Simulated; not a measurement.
# Mg interstitial in BP: how the atoms around it move

A Mg interstitial in BP, a crystal with space group F4̄3m: charge state +2, in a supercell of 55 atoms. The atoms were relaxed with r²SCAN.

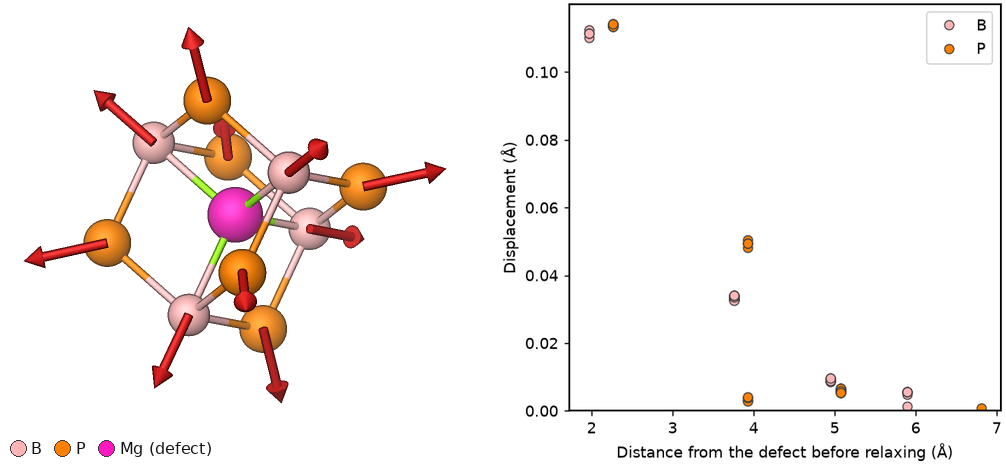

Left: the surroundings of the defect before relaxing, with arrows 13 times as long as the displacements. Right: how far each other atom moves.

The nearest neighbours of the Mg atom are four B. Their distance from it grows from 1.96 to 2.08 Å on average. The largest displacement of another atom is 0.11 Å; beyond 4.8 Å, half the shortest distance between a defect and its periodic image, no atom moves by more than 0.01 Å.

Run time: 2.2 min on 4 threads of Arm Neoverse V1, shared host (relaxation of atoms, r2SCAN, MgB27P27, 55 atoms, charge +2, k-mesh 2×2×2, cutoff 500 eV).
